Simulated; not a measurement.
# FeAs2 (Pnnm): the equilibrium volume

At what volume is FeAs2 (Pnnm) free of pressure?

Method: DFT r²SCAN, scalar-relativistic, plane waves, PAW (the target; the first runs use scalar-relativistic PBE).

1 further run of the same task is left out (it didn't finish). Runs told in other sessions of the task aren't counted.

## (1) The structure to begin with

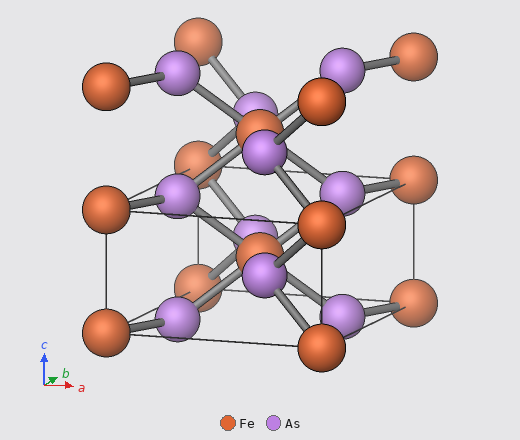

Start, viewed slightly off an axis; iron orange, arsenic purple. 1×1×2 cells are drawn. Atoms on the faces are drawn again on the opposite ones.

As a file:

```
Fe As
1.0
     5.31771    0.00000    0.00000
     0.00000    6.00368    0.00000
     0.00000    0.00000    2.89168
Fe As
2 4
Cartesian
  0.0000 0.0000 0.0000
  2.6589 3.0018 1.4458
  0.9359 2.1763 0.0000
  4.3818 3.8273 0.0000
  3.5948 0.8255 1.4458
  1.7229 5.1782 1.4458
```

The moments start at Fe 2.50 μB.

## (2) Relaxing cell and atoms (PBE, 4×4×8 mesh)

Input file input.yaml:

```yaml
crystal:
  lattice:
    - [5.317708435, 0.0, 0.0]
    - [0.0, 6.0036798803, 0.0]
    - [0.0, 0.0, 2.8916751534]
  atoms:
    - { symbol: Fe, position: [0.0, 0.0, 0.0], spin: 2.5 }
    - { symbol: Fe, position: [0.5, 0.5, 0.5], spin: 2.5 }
    - { symbol: As, position: [0.176, 0.3625, 0.0] }
    - { symbol: As, position: [0.824, 0.6375, 0.0] }
    - { symbol: As, position: [0.676, 0.1375, 0.5] }
    - { symbol: As, position: [0.324, 0.8625, 0.5] }
basis:
  ecutwfc: 420
  ecutrho_ratio: 4
kpoints:
  mp_grid: { grid: [4, 4, 8] }
hamiltonian:
  xc: pbe
scf:
  occupations: { method: gaussian, width: 0.05 }
output:
  forces: true
  stress: true
  eigenvalues: true
  populations: true
magnetization:
  spin_polarized: true
relax:
  f_tol: 0.03
  max_steps: 60
  cell: { stress_tol: 0.3 }
```

Started as:

```bash
$ dft run input.yaml --threads 4 --pin off --max-ram 7168MiB --backend cpu --events-out ev --progress --plain --runs-dir out
```

The program printed:

```text
Warning: RAYON_NUM_THREADS=4 ignored (pool sized by the plan → 4); use --threads N
Engine: dft, aarch64-unknown-linux-gnu
Pseudopotentials: kind: paw
Pseudopotential: Fe, paw, valence charge 16, recommended cutoff 420 eV (normal), Fe.paw
Pseudopotential: As, paw, valence charge 15, recommended cutoff 420 eV (normal), As.paw
Functional definition: PBE
  parameter kappa = 0.804
  parameter beta = 0.06672455060314922
  exchange = pbe_x(kappa = kappa, mu = beta*pi^2/3)
  correlation = pbe_c(beta = beta)
Crystal: 6 atoms, lattice volume = 92.319 Å³
Basis set: ecut = 420 eV, 1789 PW (Γ), exchange–correlation on 72×90×40 points (8 copies of the dense FFT grid, shifted against one another)
Bands: 59, of which v1, the nominal top of the filled ones, is band 46 counted from 1 (45 counted from 0)
Symmetry: 8 space group operations
Space group: Pnnm (ITA 58), of the structure as read, at distance tolerance 4.5e-5 Å
Magnetic group: BNS 58.393 (UNI 491), of the structure as read, at distance tolerance 4.5e-5 Å
k-points: 45 of 128
Non-local potential: Fe, projectors of the file, l = 0: 3, l = 1: 2, l = 2: 3, l = 3: 1
Non-local potential: As, projectors of the file, l = 0: 2, l = 1: 2, l = 2: 3, l = 3: 1
PAW form: soft (Blöchl's): semilocal exchange-correlation on the pseudo side does not see the compensation charge
PAW one-centre angular grid: Fe, 590 points (default); XC on 64 Gauss nodes
PAW one-centre angular grid: As, 590 points (default); XC on 64 Gauss nodes
Initial density: superposition of atomic densities (chi_scale 0.1, normalization cell)
Starting moments: Σ|m| = 5 μB on 2 of 6 sites
Initial wavefunctions: pseudopotential atomic-orbital guess
Functional: x = pbe(κ = 0.804, μ = 0.2195149727645171), c = pbe(β = 0.06672455060314922)
iter 1 solved again at ethr=1.79e-3 eV; its pass at ethr=3.10e-3 eV (dr2=1.64e0 eV) is discarded
SCF iter   1: F=—  HF=-28384.136740 eV  |F-HF|=—  |Δ(HF+E_count)|=         —  Δρ=4.17e-2 (↑4.17e-2 ↓2.71e-2)  dr2=1.66e0  dr2_m=5.03e-1  M=2.980 μB ∫|m|=4.650 μB  β_m=0.30  ethr=1.79e-3  ⟨swp⟩=1.2  Hψ=23461  notcnv=0
Mixer restart at iter 1: flushing history
preconditioner: auto → Kerker (q_TF=auto, 2.727 Å⁻¹)  [metal: Δε(μ)=0.009 eV  Ē_g=9.409 eV  σ=0.050 eV  W_gap=0.11  n_scr=38 (ndim 8)  ℏωp=23.2 eV  f_vac=0.000  D(μ)=5.79/eV (n_scr^D=64)]
spin=Collinear: Kerker preconditioning applied to the charge; magnetization (m = ρ↑ − ρ↓) channel mixes plain (no charge-response kernel on spin).
SCF iter   2: F=—  HF=-28384.322464 eV  |F-HF|=—  |Δ(HF+E_count)|=   1.86e-1  Δρ=3.02e-2 (↑2.56e-2 ↓3.02e-2)  dr2=1.45e0  dr2_m=4.40e-1  M=2.670 μB ∫|m|=4.460 μB  β_m=0.61  ethr=1.79e-3  ⟨swp⟩=2.0  Hψ=6437  notcnv=0  defer=1
SCF iter   3: F=—  HF=-28385.961204 eV  |F-HF|=—  |Δ(HF+E_count)|=    1.64e0  Δρ=3.00e-2 (↑1.61e-2 ↓3.00e-2)  dr2=1.44e0  dr2_m=3.41e-1  M=2.397 μB ∫|m|=4.013 μB  β_m=0.25  ethr=1.58e-3  ⟨swp⟩=2.7  Hψ=6987  notcnv=0  defer=8
SCF iter   4: F=—  HF=-28386.498517 eV  |F-HF|=—  |Δ(HF+E_count)|=   5.37e-1  Δρ=2.12e-2 (↑2.12e-2 ↓1.93e-2)  dr2=5.00e-1  dr2_m=2.79e-1  M=2.104 μB ∫|m|=3.625 μB  β_m=0.18  ethr=1.56e-3  ⟨swp⟩=2.3  Hψ=7024  notcnv=0  defer=487
SCF iter   5: F=—  HF=-28386.749776 eV  |F-HF|=—  |Δ(HF+E_count)|=   2.51e-1  Δρ=2.04e-2 (↑2.04e-2 ↓7.26e-3)  dr2=2.47e-1  dr2_m=1.06e-1  M=1.925 μB ∫|m|=3.144 μB  β_m=0.54  ethr=5.43e-4  ⟨swp⟩=2.5  Hψ=7245  notcnv=0  defer=487
SCF iter   6: F=—  HF=-28387.596628 eV  |F-HF|=—  |Δ(HF+E_count)|=         —  Δρ=6.69e-2 (↑6.69e-2 ↓6.13e-2)  dr2=1.28e-1  dr2_m=3.34e0  M=0.000 μB ∫|m|=0.377 μB  β_m=1.00  ethr=2.69e-4  ⟨swp⟩=2.9  Hψ=8407  notcnv=0  defer=476
Mixer restart at iter 6: flushing history
SCF iter   7: F=—  HF=-28387.090812 eV  |F-HF|=—  |Δ(HF+E_count)|=   5.06e-1  Δρ=7.12e-3 (↑4.45e-3 ↓7.12e-3)  dr2=9.44e-3  dr2_m=2.54e-2  M=0.000 μB ∫|m|=0.109 μB  β_m=0.54  ethr=5.43e-5  ⟨swp⟩=2.5  Hψ=10652  notcnv=0  defer=482
SCF iter   8: F=—  HF=-28387.087723 eV  |F-HF|=—  |Δ(HF+E_count)|=   3.09e-3  Δρ=4.66e-3 (↑4.66e-3 ↓2.48e-3)  dr2=7.08e-3  dr2_m=9.87e-3  M=0.000 μB ∫|m|=0.063 μB  β_m=0.77  ethr=1.03e-5  ⟨swp⟩=2.0  Hψ=10793  notcnv=0  defer=478
SCF iter   9: F=—  HF=-28387.089256 eV  |F-HF|=—  |Δ(HF+E_count)|=   1.53e-3  Δρ=2.81e-3 (↑5.85e-4 ↓2.81e-3)  dr2=4.45e-3  dr2_m=1.71e-3  M=0.000 μB ∫|m|=0.027 μB  β_m=0.84  ethr=7.69e-6  ⟨swp⟩=2.0  Hψ=10053  notcnv=0  defer=478
SCF iter  10: F=—  HF=-28387.088037 eV  |F-HF|=—  |Δ(HF+E_count)|=   1.22e-3  Δρ=2.64e-4 (↑2.64e-4 ↓1.97e-4)  dr2=1.30e-4  dr2_m=2.07e-6  M=-0.000 μB ∫|m|=0.001 μB  β_m=0.83  ethr=4.83e-6  ⟨swp⟩=2.0  Hψ=8478  notcnv=0  defer=478
SCF iter  11: F=—  HF=-28387.088038 eV  |F-HF|=—  |Δ(HF+E_count)|=   8.11e-7  Δρ=1.43e-4 (↑1.43e-4 ↓1.16e-4)  dr2=5.59e-5  dr2_m=3.12e-7  M=-0.000 μB ∫|m|=0.000 μB  β_m=0.88  ethr=1.41e-7  ⟨swp⟩=2.3  Hψ=9067  notcnv=0  defer=478
SCF iter  12: F=—  HF=-28387.088037 eV  |F-HF|=—  |Δ(HF+E_count)|=   9.05e-7  Δρ=2.72e-5 (↑2.48e-5 ↓2.72e-5)  dr2=4.68e-6  dr2_m=4.62e-8  M=0.000 μB ∫|m|=0.000 μB  β_m=0.94  ethr=6.08e-8  ⟨swp⟩=3.0  Hψ=9468  notcnv=0  defer=478
SCF iter  13: F=—  HF=-28387.088037 eV  |F-HF|=—  |Δ(HF+E_count)|=   4.79e-9  Δρ=3.24e-5 (↑2.16e-5 ↓3.24e-5)  dr2=2.31e-6  dr2_m=2.90e-8  M=-0.000 μB ∫|m|=0.000 μB  β_m=0.97  ethr=5.08e-9  ⟨swp⟩=2.1  Hψ=6729  notcnv=0  defer=478
SCF iter  14: F=—  HF=-28387.088037 eV  |F-HF|=—  |Δ(HF+E_count)|=   9.90e-8  Δρ=1.30e-5 (↑1.30e-5 ↓1.20e-5)  dr2=4.92e-7  dr2_m=1.37e-9  M=-0.000 μB ∫|m|=0.000 μB  β_m=0.93  ethr=2.51e-9  ⟨swp⟩=2.0  Hψ=5837  notcnv=0  defer=478
SCF iter  15: F=—  HF=-28387.088037 eV  |F-HF|=—  |Δ(HF+E_count)|=   9.49e-8  Δρ=1.35e-6 (↑9.26e-7 ↓1.35e-6)  dr2=5.59e-9  dr2_m=1.79e-10  M=0.000 μB ∫|m|=0.000 μB  β_m=0.97  ethr=5.35e-10  ⟨swp⟩=2.0  Hψ=6396  notcnv=0  defer=478
SCF iter  16: F=-28387.088037 eV  HF=-28387.088037 eV  |F-HF|=2.56e-9  |Δ(HF+E_count)|=   1.05e-9  Δρ=9.12e-7 (↑8.50e-7 ↓9.12e-7)  dr2=3.05e-9  dr2_m=5.50e-12  M=0.000 μB ∫|m|=0.000 μB  ethr=6.08e-12  ⟨swp⟩=7.9  Hψ=20750  notcnv=0
WARN: the starting moments were not kept: the SCF closed with an absolute magnetisation of 4.2e-6 μB, where they sum to 5 μB in size (2 sites). That is at most 0.1 of that sum. Measured as dr2_m measures the in/out step, that magnetisation stands 4.3e-12 eV from none, at or under the dr2_threshold of 1.0e-7 eV: it is no larger than a step whose dr2_m would equal this threshold. The system may hold no moment; this SCF shows only that its start led to no more than that. To try another start: raise the starting moments (crystal.atoms[].spin, magnetization.per_species, magnetization.initial_magnetization, or on a non-collinear deck that types none of these the spinor_matrix: blocks that start its atoms; where the total moment is fixed, keep their sum and leave initial_magnetization as it is; typed ones take the place of any that the run laid by itself, positive ones on a crystal's lanthanoids without a Hubbard term where scf.initial_density.shell_occupations: [] is typed) or, if the notice of its spin-set hold's release reads "site moments contracting" or "site moments show no strong build", lengthen the hold (scf.mixing.spin_hold: { on: { confirm: 4 } }). Each may lead to a state that holds a moment. A second SCF, from the converged charge density, with the starting moments and any scf.initial_density.shell_occupations laid on it anew, would have followed, and was not run: the deck does not ask for one (magnetization.retry_lost_moments is false, the default). To let it run, set magnetization.retry_lost_moments: true and run the deck again, where that key's refused combinations let it; where memory then withholds it, that run's warning says so.
SCF 1 converged in 16 iterations: F = -28387.088037 eV  dr2 = 3.05e-9
relax step   1: F+E_penalty+E_count = -28387.08803694 eV  Δ(F+E_penalty+E_count) = +0.000e0 eV  max|allowed force component| = 2.552e-1 eV/Å  Δτ_max = 0.0000 Å  P = -1.062 GPa  Ω = 92.319 Å³  (16 SCF iters, dr2 threshold 1.00e-7 eV, accepted)
[... 18 lines left out ...]
relax step   2: F+E_penalty+E_count = -28387.10000787 eV  Δ(F+E_penalty+E_count) = -1.197e-2 eV  max|allowed force component| = 5.212e-2 eV/Å  Δτ_max = 0.0156 Å  P = -0.352 GPa  Ω = 91.892 Å³  energy of the carried Pulay correction = +1.144e-4 eV  (9 SCF iters, dr2 threshold 6.00e-7 eV, accepted)
[... 15 lines left out ...]
relax step   3: F+E_penalty+E_count = -28387.10042692 eV  Δ(F+E_penalty+E_count) = -4.191e-4 eV  max|allowed force component| = 9.820e-3 eV/Å  Δτ_max = 0.0049 Å  P = +0.050 GPa  Ω = 91.645 Å³  energy of the carried Pulay correction = +1.805e-4 eV  (8 SCF iters, dr2 threshold 4.73e-7 eV, accepted)
[... 13 lines left out ...]
relax step   4: F+E_penalty+E_count = -28387.10071684 eV  Δ(F+E_penalty+E_count) = -2.899e-4 eV  max|allowed force component| = 1.993e-3 eV/Å  Δτ_max = 0.0018 Å  P = +0.039 GPa  Ω = 91.646 Å³  energy of the carried Pulay correction = +1.804e-4 eV  (6 SCF iters, dr2 threshold 4.03e-7 eV, accepted)
[... 12 lines left out ...]
relax step   5: F+E_penalty+E_count = -28387.10055499 eV  Δ(F+E_penalty+E_count) = +1.618e-4 eV  max|allowed force component| = 2.005e-3 eV/Å  Δτ_max = 0.0000 Å  P = +0.038 GPa  Ω = 91.646 Å³  stress off target by 5.98e-2 GPa  SCF on the basis re-selected at this cell (its energy is not comparable with the rows above)  (6 SCF iters)
basis re-selected at this cell: Δ(F+E_penalty+E_count) = +1.618e-4 eV, ΔP = -0.001 GPa vs the last step (what re-selecting the basis moved, of the pressure what is left beyond the Pulay correction that the steps carried, after the strain that the cell walked since its last selection, with what the two solves' SCF thresholds leave and, on support functions, any second-order correction that the steps lacked; it is no measure of the basis error at this ecutwfc). This SCF's stress stands 5.98e-2 GPa from its target on what of the cell is left free (relax.cell.stress_tol is 3.00e-1 GPa) and its largest allowed force component is 2.00e-3 eV/Å (relax.f_tol is 3.00e-2 eV/Å): within both
SCF converged after 6 iterations
Magnetization: 0.0000 μB (46.0000 up, 46.0000 down)
Absolute magnetization: 0.0000 μB (∫|ρ↑−ρ↓|, with the PAW one-centre terms)
Spin contamination: 0.0000 ħ² per cell (⟨S²⟩ above its minimum at these occupations)
Per-site moments (μB) at R_I (Å): [(-1.469347639816336e-8, 0.9740767830589374), (-1.4693476524279046e-8, 0.9740767830589369), (4.018433520958667e-9, 0.9740767830589374), (4.018433297479517e-9, 0.9740767830589375), (4.01843304307436e-9, 0.9740767830589374), (4.018433330053575e-9, 0.9740767830589369)]
Free energy (F): -28387.100555 eV
Harris-Foulkes:  -28387.100555 eV  (|F-HF|=1.82e-9)
Internal energy: -28387.100555 eV  (E = F + TS)
E sigma→0 (E₀):  -28387.100555 eV
Entropy (-TS):   -0.000000 eV (-0.000 meV/atom)
Fermi energy:    14.674656 eV
--- Per-component energies (eV) ---
  E_band       = -1205.403038
  E_kinetic    = 1127.129139
  E_local      = -10531.477973  (includes V_loc(G=0)·N_el)
  E_nonlocal   = -2250.677126
  E_hartree    = 5372.874997
  E_xc         = -557.674368
  E_vxc        = -627.801654  (∫ρ·V_xc dr)
  E_paw        = -10072.348959  (= ΣΔE_a)
  E_vpaw       = 331.669674  (= ΣTr[D̂ρ^β])
  E_aug_tail   = 0.001638  (compensation charges beyond the density's cutoff)
  E_ewald      = -11474.927902
  E_smearing   = -0.000000  (= −TS)
  E_closure    = -0.000000  (closes the sum)
  Σ components = -28387.100555   (vs F -28387.100555, Δ=0.00e0)
--- Forces (eV/Å), atoms counted from 1 ---
  atom   1  Fe     0.00000000    -0.00000000    -0.00000000
  atom   2  Fe     0.00000000     0.00000000     0.00000000
  atom   3  As     0.00039316     0.00200478    -0.00000000
  atom   4  As    -0.00039316    -0.00200478     0.00000000
  atom   5  As     0.00039316    -0.00200478    -0.00000000
  atom   6  As    -0.00039316     0.00200478     0.00000000
  max |Σ_I F_I| component: 1.30e-18 eV/Å
--- Stress (GPa, compression-positive) ---
        0.049784      -0.000000      -0.000000
       -0.000000       0.004702       0.000000
       -0.000000       0.000000       0.059847
  P = ⅓ Tr σ = 0.0381 GPa (0.381 kbar)
--- Band table (eV; the first three rows and the last of 90) ---
  k-point 0 ↑: bands = ["-71.8540", "-71.8539", "-38.0996", "-38.0996", "-38.0332", "-38.0329", "-37.6909", "-37.6905", "-20.9755", "-20.9725", "-20.9277", "-20.9244", "-20.9235", "-20.9214", "-20.8994", "-20.8960", "-20.8484", "-20.8457", "-20.8455", "-20.8409", "-20.8353", "-20.8326", "-20.8306", "-20.8280", "-20.8082", "-20.8013", "-20.7873", "-20.7812", "0.2280", "2.8288", "3.6685", "4.1525", "8.2983", "9.2408", "10.5359", "11.0831", "11.3654", "11.9128", "12.9413", "13.3363", "13.4302", "13.4424", "13.9704", "14.3301", "14.3665", "14.4096", "16.1633", "17.0476", "18.6747", "19.2234", "19.3677", "19.4866", "20.9427", "20.9520", "21.2675", "23.0586", "23.6040", "25.5369", "25.6346"]
[... 3 lines left out ...]
--- Relaxed structure (4 steps of the walk, 4 accepted, 1 SCFs on fresh bases) ---
  F+E_penalty+E_count = -28387.10055499 eV   max|allowed force component| = 2.005e-3 eV/Å   (the final SCF, on the basis selected at the relaxed cell)
  cell:  # Å, volume = 91.6460 Å³
    - [5.30345198403836, 0.0, 0.0]
    - [0.0, 5.989487174316939, 0.0]
    - [0.0, 0.0, 2.8851284124358587]
  atoms:
    - { symbol: Fe, position: [-1.4951583052635652e-19, 0.0, 0.0] }
    - { symbol: Fe, position: [0.49999999999999994, 0.4999999999999999, 0.49999999999999994] }
    - { symbol: As, position: [0.1789764481095058, 0.36100403468848136, 0.0] }
    - { symbol: As, position: [0.8210235518904943, 0.6389959653115185, 0.0] }
    - { symbol: As, position: [0.6789764481095059, 0.13899596531151856, 0.49999999999999994] }
    - { symbol: As, position: [0.32102355189049414, 0.8610040346884812, 0.49999999999999994] }
--- Löwdin populations: 6 sites ---
  site symbol       q [e]    m [muB]
     0     Fe     15.7170    -0.0000
     1     Fe     15.7170    -0.0000
     2     As     15.0189     0.0000
     3     As     15.0189     0.0000
     4     As     15.0189     0.0000
     5     As     15.0189     0.0000
  spilling = 0.005330 (of n_electrons = 92.000000)
```

It took 58 s on 4 threads of Arm Neoverse V1, shared host; peak memory 0.71 GiB.

The steps of the relaxation:

| step | energy from step 1 (meV/atom) | largest force component (eV/Å) | pressure (GPa) | volume (Å³/atom) |
| --- | --- | --- | --- | --- |
| 1 | 0.0 | 0.255 | -1.06 | 15.387 |
| 2 | -2.0 | 0.052 | -0.35 | 15.315 |
| 3 | -2.1 | 0.010 | 0.05 | 15.274 |
| 4 | -2.1 | 0.002 | 0.04 | 15.274 |
| 5 | -2.1 | 0.002 | 0.04 | 15.274 |

Step 1 is the start. Step 5 repeats the geometry before it on a plane-wave basis chosen anew for the final cell, which leaves the energy as it was.

Read off: volume 15.274 Å³/atom, pressure 0.04 GPa, gap on the mesh 0.30 eV, no moment left.

(Continued in part 2 of 3.)
